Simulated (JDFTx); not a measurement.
Run report: Ni$_{3}$Si, single-point calculation

The run: single-point calculation of Ni$_{3}$Si (Pm-3m, 4 atoms in the cell). Method and program: Kohn-Sham DFT of a periodic cell, PBE, PseudoDojo-SR-PBE-0.5-standard, spin-polarised (JDFTx 1.7.0 (patched build)).

The structure derives from an entry of the Crystallography Open Database.

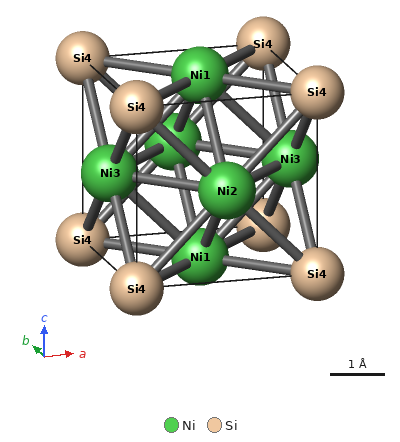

The structure as given in the input (ball-and-stick view of the cell of the calculation, seen slightly off an axis; atoms are numbered from 1 in the order of the input). An atom can appear more than once, as a periodic image.

**Input**
```
lattice \
    6.6934099334     0.0000000000     0.0000000000 \
    0.0000000000     6.6934099334     0.0000000000 \
    0.0000000000     0.0000000000     6.6934099334
coords-type Cartesian
ion Ni     3.3467049667     3.3467049667     0.0000000000 1
ion Ni     3.3467049667     0.0000000000     3.3467049667 1
ion Ni     0.0000000000     3.3467049667     3.3467049667 1
ion Si     0.0000000000     0.0000000000     0.0000000000 1

ion-species pseudo/Ni.upf
ion-species pseudo/Si.upf
elec-cutoff 49 392
elec-ex-corr gga-PBE
kpoint-folding 3 3 3
elec-smearing Fermi 0.0018374661
elec-n-bands 38
spintype z-spin
initial-magnetic-moments Ni 1 -1 1
elec-initial-magnetization 1 no
electronic-SCF nIterations 100 energyDiffThreshold 1e-09
electronic-minimize nIterations 30 energyDiffThreshold 1e-7
converge-empty-states yes
forces-output-coords Cartesian

dump-name run.$VAR
dump End Ecomponents EigStats BandEigs Kpoints Forces Stress
```

Run on 1 thread of Intel Xeon (Granite Rapids), 32 GiB of memory available, shared host.

Command:
```bash
jdftx -c 1 -i SiNi3.in -o SiNi3.out
```

**What the program printed**
```
*************** JDFTx 1.7.0 (patched build) ***************

Input parsed successfully to the following command list (including defaults):
[... the input with its defaults ...]

---------- Setting up symmetries ----------

Found 48 point-group symmetries of the bravais lattice
Found 16 space-group symmetries with basis
Applied RMS atom displacement 2.27532e-16 bohrs to make symmetries exact.

---------- Initializing the Grid ----------
R =
[      6.69341            0            0  ]
[            0      6.69341            0  ]
[            0            0      6.69341  ]
unit cell volume = 299.876
G =
[   0.938712          0          0  ]
[          0   0.938712          0  ]
[          0          0   0.938712  ]
Minimum fftbox size, Smin = [  60  60  60  ]
Chosen fftbox size, S = [  60  60  60  ]

---------- Initializing tighter grid for wavefunction operations ----------
R =
[      6.69341            0            0  ]
[            0      6.69341            0  ]
[            0            0      6.69341  ]
unit cell volume = 299.876
G =
[   0.938712          0          0  ]
[          0   0.938712          0  ]
[          0          0   0.938712  ]
Minimum fftbox size, Smin = [  44  44  44  ]
Chosen fftbox size, S = [  48  48  48  ]

---------- Exchange Correlation functional ----------
Initalized PBE GGA exchange.
Initalized PBE GGA correlation.

---------- Setting up pseudopotentials ----------
Width of ionic core gaussian charges (only for fluid interactions / plotting) set to 0

Reading pseudopotential file 'pseudo/Ni.upf':
  'Ni' pseudopotential, 'PBE' functional
  Generated using ONCVPSP code by D. R. Hamann
  18 valence electrons, 4 orbitals, 6 projectors, 1001 radial grid points, with lMax = 2
    3S    l: 0   occupation:  2.0   eigenvalue: -4.081355
    3P    l: 1   occupation:  6.0   eigenvalue: -2.623460
    3D    l: 2   occupation:  8.0   eigenvalue: -0.326118
    4S    l: 0   occupation:  2.0   eigenvalue: -0.207378
  Core radius for overlap checks: 1.60 bohrs.

Reading pseudopotential file 'pseudo/Si.upf':
  'Si' pseudopotential, 'PBE' functional
  Generated using ONCVPSP code by D. R. Hamann
  4 valence electrons, 2 orbitals, 6 projectors, 1001 radial grid points, with lMax = 2
    3S    l: 0   occupation:  2.0   eigenvalue: -0.397365
    3P    l: 1   occupation:  2.0   eigenvalue: -0.149981
  Core radius for overlap checks: 1.86 bohrs.

Initialized 2 species with 4 total atoms.

Folded 1 k-points by 3x3x3 to 27 k-points.

---------- Setting up k-points, bands, fillings ----------
Reduced to 6 k-points under symmetry.
Computing the number of bands and number of electrons
Calculating initial fillings.
nElectrons:  58.000000   nBands: 38   nStates: 12

----- Setting up reduced wavefunction bases (one per k-point) -----
average nbasis = 4905.593 , ideal nbasis = 4912.815

---------- Setting up ewald sum ----------
Optimum gaussian width for ewald sums = 2.119406 bohr.
Real space sum over 1331 unit cells with max indices [  5  5  5  ]
Reciprocal space sum over 2197 terms with max indices [  6  6  6  ]

---------- Allocating electronic variables ----------
Initializing wave functions:  linear combination of atomic orbitals
Note: number of bands (38) exceeds available atomic orbitals (34)
Ni (M=1) pseudo-atom majority spin occupations:   s ( 1 0.5 )  p ( 3 )  d ( 5 )
Ni (M=1) pseudo-atom minority spin occupations:   s ( 1 0 )  p ( 3 )  d ( 4.5 )
Si pseudo-atom occupations:   s ( 2 )  p ( 2 )
	FillingsUpdate:  mu: +1.436232192  nElectrons: 58.000000  magneticMoment: [ Abs: 0.28339  Tot: -0.26579 ]
LCAOMinimize: Iter:   0  F: -491.8612063986409453  |grad|_K:  1.504e-02  alpha:  1.000e+00
	FillingsUpdate:  mu: +1.371185347  nElectrons: 58.000000  magneticMoment: [ Abs: 0.23739  Tot: -0.22176 ]
LCAOMinimize: Iter:   1  F: -492.7567457507396398  |grad|_K:  1.713e-02  alpha:  1.778e-01  linmin: -1.494e-01  cgtest:  6.856e-01
LCAOMinimize: 	Wrong curvature in test step, increasing alphaT to 5.333403e-01.
[... 76 lines of inner loops ...]
LCAOMinimize: Iter:  29  F: -496.1768657476515045  |grad|_K:  4.106e-05  alpha:  7.153e-01  linmin: -2.862e-04  cgtest: -4.114e-02
	FillingsUpdate:  mu: +0.703802183  nElectrons: 58.000000  magneticMoment: [ Abs: 1.26744  Tot: -1.24959 ]
LCAOMinimize: Iter:  30  F: -496.1768679928227357  |grad|_K:  3.177e-05  alpha:  1.526e-01  linmin: -7.975e-04  cgtest:  5.884e-03
LCAOMinimize: None of the convergence criteria satisfied after 30 iterations.

-------- Electronic minimization -----------
Will mix electronic density at each iteration.
	FillingsUpdate:  mu: +0.703802183  nElectrons: 58.000000  magneticMoment: [ Abs: 1.26744  Tot: -1.24959 ]
	FillingsUpdate:  mu: +0.696602769  nElectrons: 58.000000  magneticMoment: [ Abs: 1.26744  Tot: -1.24959 ]
SCF: Cycle:  0   F: -496.123894774624262   dF: +5.297e-02   |Residual|: 6.024e-01   |deigs|: 1.489e-01
	FillingsUpdate:  mu: +0.592036039  nElectrons: 58.000000  magneticMoment: [ Abs: 1.24904  Tot: -1.14505 ]
SCF: Cycle:  1   F: -496.150491381432232   dF: -2.660e-02   |Residual|: 4.929e-01   |deigs|: 1.166e-01
	FillingsUpdate:  mu: +0.636839154  nElectrons: 58.000000  magneticMoment: [ Abs: 0.76136  Tot: -0.74054 ]
SCF: Cycle:  2   F: -496.455292235335321   dF: -3.048e-01   |Residual|: 6.782e-02   |deigs|: 5.557e-02
	FillingsUpdate:  mu: +0.635643470  nElectrons: 58.000000  magneticMoment: [ Abs: 0.38407  Tot: -0.32416 ]
SCF: Cycle:  3   F: -496.412218205500267   dF: +4.307e-02   |Residual|: 1.528e-01   |deigs|: 6.064e-03
	FillingsUpdate:  mu: +0.633239488  nElectrons: 58.000000  magneticMoment: [ Abs: 0.30917  Tot: -0.22030 ]
SCF: Cycle:  4   F: -496.454880943284195   dF: -4.266e-02   |Residual|: 4.712e-02   |deigs|: 5.260e-03
	FillingsUpdate:  mu: +0.631611501  nElectrons: 58.000000  magneticMoment: [ Abs: 0.21373  Tot: -0.13733 ]
SCF: Cycle:  5   F: -496.458311747032553   dF: -3.431e-03   |Residual|: 9.957e-03   |deigs|: 1.754e-03
	FillingsUpdate:  mu: +0.631637072  nElectrons: 58.000000  magneticMoment: [ Abs: 0.17619  Tot: -0.12441 ]
SCF: Cycle:  6   F: -496.458336702594181   dF: -2.496e-05   |Residual|: 5.657e-03   |deigs|: 2.368e-04
	FillingsUpdate:  mu: +0.631504366  nElectrons: 58.000000  magneticMoment: [ Abs: 0.14153  Tot: -0.10222 ]
SCF: Cycle:  7   F: -496.458362919167257   dF: -2.622e-05   |Residual|: 2.359e-03   |deigs|: 1.848e-04
	FillingsUpdate:  mu: +0.631527219  nElectrons: 58.000000  magneticMoment: [ Abs: 0.12786  Tot: -0.09376 ]
SCF: Cycle:  8   F: -496.458365752122745   dF: -2.833e-06   |Residual|: 1.768e-03   |deigs|: 8.660e-05
	FillingsUpdate:  mu: +0.631517837  nElectrons: 58.000000  magneticMoment: [ Abs: 0.11033  Tot: -0.08058 ]
SCF: Cycle:  9   F: -496.458367107976301   dF: -1.356e-06   |Residual|: 1.196e-03   |deigs|: 9.465e-05
	FillingsUpdate:  mu: +0.631503442  nElectrons: 58.000000  magneticMoment: [ Abs: 0.09661  Tot: -0.07047 ]
SCF: Cycle: 10   F: -496.458368365205331   dF: -1.257e-06   |Residual|: 8.007e-04   |deigs|: 6.891e-05
	FillingsUpdate:  mu: +0.631464168  nElectrons: 58.000000  magneticMoment: [ Abs: 0.06926  Tot: -0.05051 ]
SCF: Cycle: 11   F: -496.458369183626360   dF: -8.184e-07   |Residual|: 3.042e-04   |deigs|: 1.329e-04
	FillingsUpdate:  mu: +0.631454758  nElectrons: 58.000000  magneticMoment: [ Abs: 0.05960  Tot: -0.04313 ]
SCF: Cycle: 12   F: -496.458369450629732   dF: -2.670e-07   |Residual|: 2.200e-04   |deigs|: 4.777e-05
	FillingsUpdate:  mu: +0.631441987  nElectrons: 58.000000  magneticMoment: [ Abs: 0.05170  Tot: -0.03724 ]
SCF: Cycle: 13   F: -496.458369645449920   dF: -1.948e-07   |Residual|: 2.028e-04   |deigs|: 3.870e-05
	FillingsUpdate:  mu: +0.631427412  nElectrons: 58.000000  magneticMoment: [ Abs: 0.04508  Tot: -0.03268 ]
SCF: Cycle: 14   F: -496.458369744203026   dF: -9.875e-08   |Residual|: 1.506e-04   |deigs|: 3.210e-05
	FillingsUpdate:  mu: +0.631413067  nElectrons: 58.000000  magneticMoment: [ Abs: 0.03122  Tot: -0.02291 ]
SCF: Cycle: 15   F: -496.458369871913874   dF: -1.277e-07   |Residual|: 9.207e-05   |deigs|: 6.646e-05
	FillingsUpdate:  mu: +0.631411967  nElectrons: 58.000000  magneticMoment: [ Abs: 0.02485  Tot: -0.01826 ]
SCF: Cycle: 16   F: -496.458369884255603   dF: -1.234e-08   |Residual|: 1.398e-04   |deigs|: 3.120e-05
	FillingsUpdate:  mu: +0.631411651  nElectrons: 58.000000  magneticMoment: [ Abs: 0.02085  Tot: -0.01525 ]
SCF: Cycle: 17   F: -496.458369951359373   dF: -6.710e-08   |Residual|: 7.018e-05   |deigs|: 1.989e-05
	FillingsUpdate:  mu: +0.631408801  nElectrons: 58.000000  magneticMoment: [ Abs: 0.01204  Tot: -0.00887 ]
SCF: Cycle: 18   F: -496.458369971235697   dF: -1.988e-08   |Residual|: 4.356e-05   |deigs|: 4.269e-05
	FillingsUpdate:  mu: +0.631407349  nElectrons: 58.000000  magneticMoment: [ Abs: 0.01191  Tot: -0.00865 ]
SCF: Cycle: 19   F: -496.458369981003727   dF: -9.768e-09   |Residual|: 2.306e-05   |deigs|: 1.530e-06
	FillingsUpdate:  mu: +0.631405842  nElectrons: 58.000000  magneticMoment: [ Abs: 0.01126  Tot: -0.00809 ]
SCF: Cycle: 20   F: -496.458369984909325   dF: -3.906e-09   |Residual|: 2.659e-05   |deigs|: 3.575e-06
	FillingsUpdate:  mu: +0.631405837  nElectrons: 58.000000  magneticMoment: [ Abs: 0.00844  Tot: -0.00605 ]
SCF: Cycle: 21   F: -496.458369991190864   dF: -6.282e-09   |Residual|: 2.619e-05   |deigs|: 1.363e-05
	FillingsUpdate:  mu: +0.631405605  nElectrons: 58.000000  magneticMoment: [ Abs: 0.00530  Tot: -0.00380 ]
SCF: Cycle: 22   F: -496.458369994746931   dF: -3.556e-09   |Residual|: 1.038e-05   |deigs|: 1.514e-05
	FillingsUpdate:  mu: +0.631404841  nElectrons: 58.000000  magneticMoment: [ Abs: 0.00328  Tot: -0.00236 ]
SCF: Cycle: 23   F: -496.458369996746853   dF: -2.000e-09   |Residual|: 5.189e-06   |deigs|: 9.698e-06
	FillingsUpdate:  mu: +0.631405102  nElectrons: 58.000000  magneticMoment: [ Abs: 0.00331  Tot: -0.00237 ]
SCF: Cycle: 24   F: -496.458369997593991   dF: -8.471e-10   |Residual|: 6.992e-06   |deigs|: 2.929e-07
	FillingsUpdate:  mu: +0.631405384  nElectrons: 58.000000  magneticMoment: [ Abs: 0.00247  Tot: -0.00177 ]
SCF: Cycle: 25   F: -496.458369998390197   dF: -7.962e-10   |Residual|: 7.132e-06   |deigs|: 4.060e-06
SCF: Converged (|Delta E|<1.000000e-09 for 2 iters).

Setting wave functions to eigenvectors of Hamiltonian
Converging empty states (this may take a while): |deigs|: 1.968e-06

# Stress tensor in Cartesian coordinates [Eh/a0^3]:
[  0.000167593            0            0  ]
[            0  0.000167599            0  ]
[            0            0  0.000167593  ]

# Ionic positions in cartesian coordinates:
ion Ni   3.346704966700000   3.346704966700000  -0.000000000000000 1
ion Ni   3.346704966700000  -0.000000000000000   3.346704966700000 1
ion Ni  -0.000000000000000   3.346704966700000   3.346704966700000 1
ion Si  -0.000000000000000  -0.000000000000000  -0.000000000000000 1

# Forces in Cartesian coordinates:
force Ni   0.000000000000000   0.000000000000000   0.000000000000000 1
force Ni   0.000000000000000   0.000000000000000   0.000000000000000 1
force Ni   0.000000000000000   0.000000000000000   0.000000000000000 1
force Si   0.000000000000000   0.000000000000000  -0.000000000000000 1

# Energy components:
   Eewald =     -312.7943089053703716
       EH =      165.5773897579033473
     Eloc =     -454.2311834785444375
      Enl =      -78.9353847975597773
      Exc =      -65.9141757998752240
 Exc_core =       11.2057911179586807
       KE =      238.6343503745867736
-------------------------------------
     Etot =     -496.4575217309009076
       TS =        0.0008482674892938
-------------------------------------
        F =     -496.4583699983901965

IonicMinimize: Iter:   0  F: -496.458369998390197  |grad|_K:       -nan
IonicMinimize: None of the convergence criteria satisfied after 0 iterations.

#--- Lowdin population analysis ---
# oxidation-state Ni +0.400 +0.400 +0.400
# magnetic-moments Ni -0.001 -0.001 -0.001
# oxidation-state Si -0.521
# magnetic-moments Si +0.000

Dumping 'run.eigStats' ...
	eMin: -3.162458 at state 6 ( [ +0.000000 +0.000000 +0.000000 ] spin -1 )
	HOMO: +0.629278 at state 1 ( [ +0.000000 +0.000000 +0.333333 ] spin 1 )
	mu  : +0.631403
	LUMO: +0.639649 at state 11 ( [ +0.333333 +0.333333 +0.333333 ] spin -1 )
	eMax: +1.136372 at state 0 ( [ +0.000000 +0.000000 +0.000000 ] spin 1 )
	HOMO-LUMO gap: +0.010371
	Optical gap  : +0.017486 at state 5 ( [ +0.333333 +0.333333 +0.333333 ] spin 1 )
Done!
```

**Summary**

```json
{"quantity": "outcome", "value": "converged"}
{"quantity": "space group (tolerance 0.01 Å)", "value": "Pm-3m (221)"}
{"quantity": "electrons treated", "value": "58"}
{"quantity": "free energy", "value": "−13509.3205 eV"}
{"quantity": "Fermi energy", "value": "17.181 eV"}
{"quantity": "gap on the k-point mesh", "value": "none (metallic)"}
{"quantity": "net moment of the cell", "value": "0.00 μB"}
{"quantity": "integrated absolute moment", "value": "0.00 μB"}
{"quantity": "pressure", "value": "−4.93 GPa"}
{"quantity": "largest force (length of the vector)", "value": "under 0.001 eV/Å"}
{"quantity": "wall time", "value": "2.6 min"}
{"quantity": "peak memory", "value": "0.2 GiB"}
```

Settings chosen away from the usual ones: magnetic_order set to antiferromagnetic. The settings depart from the standard set-up of this series, which can bear on the numbers. Points of doubt noted for this run: coarse mesh.
